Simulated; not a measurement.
# Al 3p states at the surface of Al

A free-standing slab of Al with (311) faces, 9 atomic layers thick. Computed with PBEsol (a plane-wave cutoff of 420 eV and 18 × 18 × 1 k-points). Curves are smoothed (Gaussian, σ = 0.15 eV).

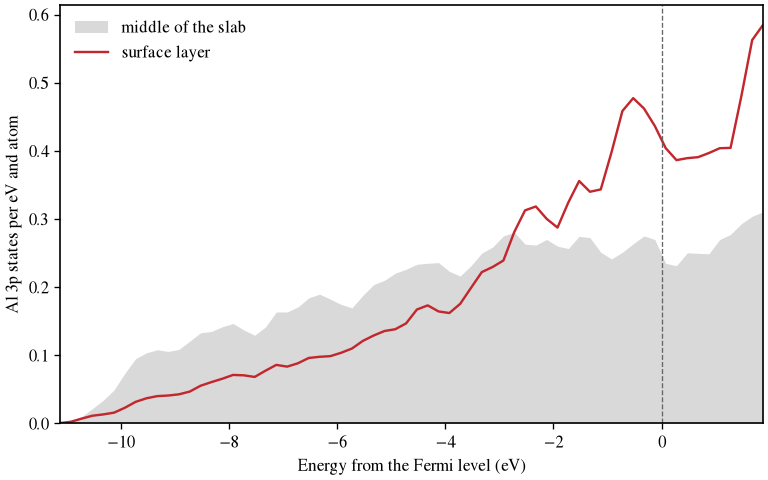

In the range drawn the filled Al 3p states of a surface atom lie at −3.06 eV on average, those of an atom in the middle of the slab at −4.25 eV. At the Fermi level the surface atom has 0.42 Al 3p states per eV, the inner one 0.25.

So thin a slab has no true bulk in its middle.

The run (SCF, states at listed k-points, fields at the nuclei and DOS, PBEsol, Al, 9 atoms, k-mesh 18×18×1, cutoff 420 eV) took 36 s on 2 threads of Arm Neoverse V2, shared host.
